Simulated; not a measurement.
# The crystal structure of ZrH₂

ZrH₂ in the cubic space group Fm3̄m, with a = 4.764 Å. Cell and atoms were relaxed with PBEsol.

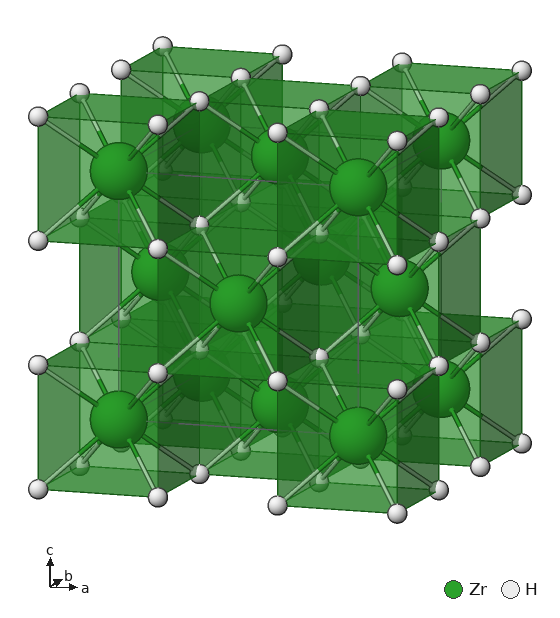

The Zr atoms sit inside the shaded polyhedra. The frame is the conventional cell. Atoms beyond the cell are drawn where they complete the neighbours of those inside.

Each Zr has eight H neighbours, 2.06 Å away, at the corners of a regular cube. The ZrH₈ cubes share edges with one another. Each H is bound to four Zr. The bonds link all atoms into one three-dimensional net.

The conventional cell holds 4 formula units in 108.1 Å³, which makes a density of 5.73 g/cm³. The run says nothing on whether this crystal structure is the stable one.

The run (cell relaxation, PBEsol, ZrH2, 3 atoms, k-mesh 16×16×16, cutoff 979.6 eV) took 11 s on 4 threads of Arm Neoverse N1, shared host.
